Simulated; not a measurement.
# Which axis? Three views of GdB₂

GdB₂, hexagonal, space group P6/mmm (No. 191), a = 3.255 Å and c = 3.915 Å. The picture shows the structure after relaxing cell and atoms with PBE with D3(BJ) dispersion.

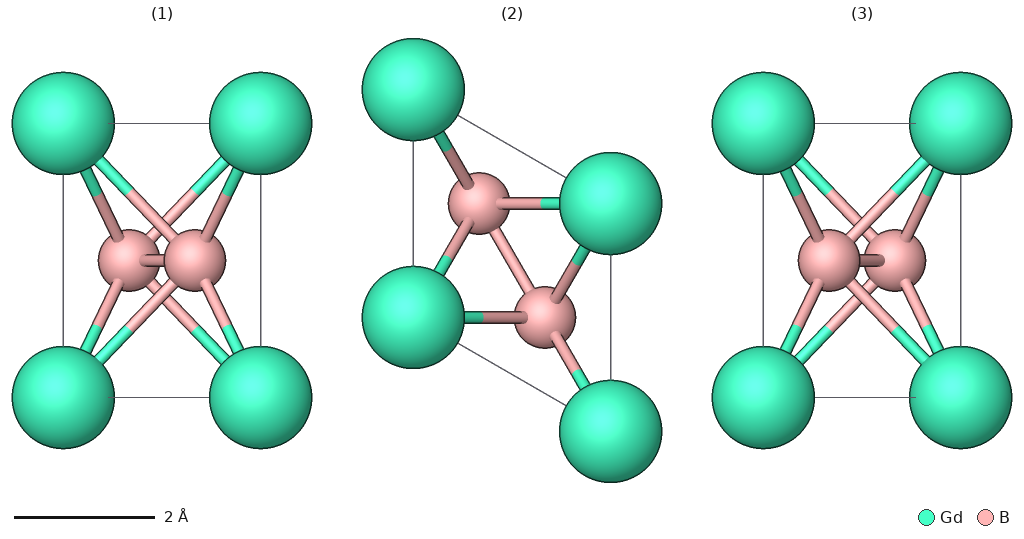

## Questions

1. Which panel looks down c?

## Answers

1. Panel (2). Down c the outline of a hexagonal cell is a rhombus with angles of 60° and 120°, 3.26 Å on a side. The other two show rectangles of 2.82 by 3.92 Å, since a and b make an angle of 120° and so one of them is seen foreshortened.

Atoms that lie behind one another merge in such a view: the 10 balls drawn show at 6 places down a, 6 places down b and 6 places down c.

Whether GdB₂ takes this structure at room conditions isn't tested here.

Cost of the run (cell relaxation, PBE+D3(BJ), spin-polarised, GdB2, 3 atoms, k-mesh 12×12×10, cutoff 420 eV): 37 s of wall time on 4 threads of Intel Xeon at 2.70GHz, shared host.
